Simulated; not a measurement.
# Single-point calculation, with input and output: SiN₂H₄S

The run: single-point calculation of SiN₂H₄S. Method and program: RKS wB97X-V/def2-TZVPP.

The geometry comes from this level: PBE0-D4/def2-TZVP.

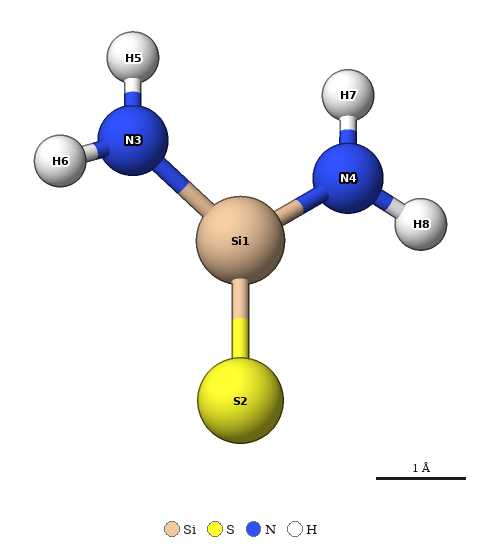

Figure 1. The structure as given in the input (ball-and-stick view, seen at a tilt; atoms are numbered from 1 in the order of the input).

### Input file
```yaml
crystal:
  periodic: [false, false, false]
  atoms:
    - {symbol: Si, position_ang: [-0.229875, -0.698364, 0.199667]}
    - {symbol: S, position_ang: [-0.025445, -2.203517, -1.011540]}
    - {symbol: N, position_ang: [0.808368, -0.296525, 1.458365]}
    - {symbol: N, position_ang: [-1.476075, 0.428551, 0.171681]}
    - {symbol: H, position_ang: [0.702330, 0.481906, 2.085357]}
    - {symbol: H, position_ang: [1.623805, -0.855827, 1.641054]}
    - {symbol: H, position_ang: [-1.581441, 1.207941, 0.797667]}
    - {symbol: H, position_ang: [-2.205839, 0.360240, -0.516739]}
basis:
  gaussian: {orbitals: def2-TZVPP}
hamiltonian: {xc: {name: wB97X-V}}
```

Launched with:
```bash
dft run in.yaml --threads 8 --pin off --events-out ev --progress --plain --max-ram 19148MiB
```

### The program's output
```
Functional definition: wB97X-V
  name "wB97X-V"
  cite "Mardirossian & Head-Gordon, Phys. Chem. Chem. Phys. 16, 9904 (2014) doi:10.1039/C3CP54374A"
  cite "Becke, J. Chem. Phys. 107, 8554 (1997) doi:10.1063/1.475007"
  cite "Vydrov & Van Voorhis, J. Chem. Phys. 133, 244103 (2010) doi:10.1063/1.3521275"
  parameter omega = 0.3/bohr
  parameter cx = 0.167
  parameter cx1 = 0.603
  parameter cx2 = 1.194
  parameter css0 = 0.556
  parameter css1 = -0.257
  parameter cos0 = 1.219
  parameter cos1 = -1.850
  parameter b = 6.0
  parameter c = 0.01
  exchange = spin_sum(e_x_unif_sr(omega)*poly(b97_u_x, 1 - cx, cx1, cx2)) + cx*exact_x_sr(omega) + exact_x_lr(omega)
  correlation = spin_sum(e_c_pw_same_spin*poly(b97_u_same, css0, css1))
      + integral(e_c_pw_opposite_spin*poly(b97_u_opposite, cos0, cos1)) + vv10(b, c)
1128 factors; their error is unknown
241 factors; integrals over basis functions are off by at most 7.4e-6 eV
mean field evaluation 1: about -21752.2987 eV, gradient 6.1e1 eV
mean field evaluation 2: about -21753.9129 eV, gradient 5.3e1 eV
mean field evaluation 4: about -21758.9527 eV, gradient 1.7e0 eV
mean field evaluation 8: about -21758.9618 eV, gradient 3.8e-2 eV
mean field evaluation 16: about -21758.9771 eV, gradient 5.9e-5 eV
mean field -21758.97705846 eV, -799.6276581342 hartree, gradient 1.8e-5 eV, S^2 0.000000; 0 other end points of the search recorded, 0 dependent functions left out
reference -21758.97705671 eV, -799.6276580696 hartree; 24, 24 occupied and 178, 178 virtual orbitals, 1128 factors
Total energy: -21758.97705671 eV, -799.6276580696 hartree
```

### Results in brief

- outcome: converged
- total energy: −21758.9771 eV
- SCF solution under orbital rotations: stable
- hardware: 8 threads of Arm Neoverse V1, 23 GiB of memory available, shared host
- wall time: 2.6 s (CPU time 18 s)
- peak memory: 0.5 GiB
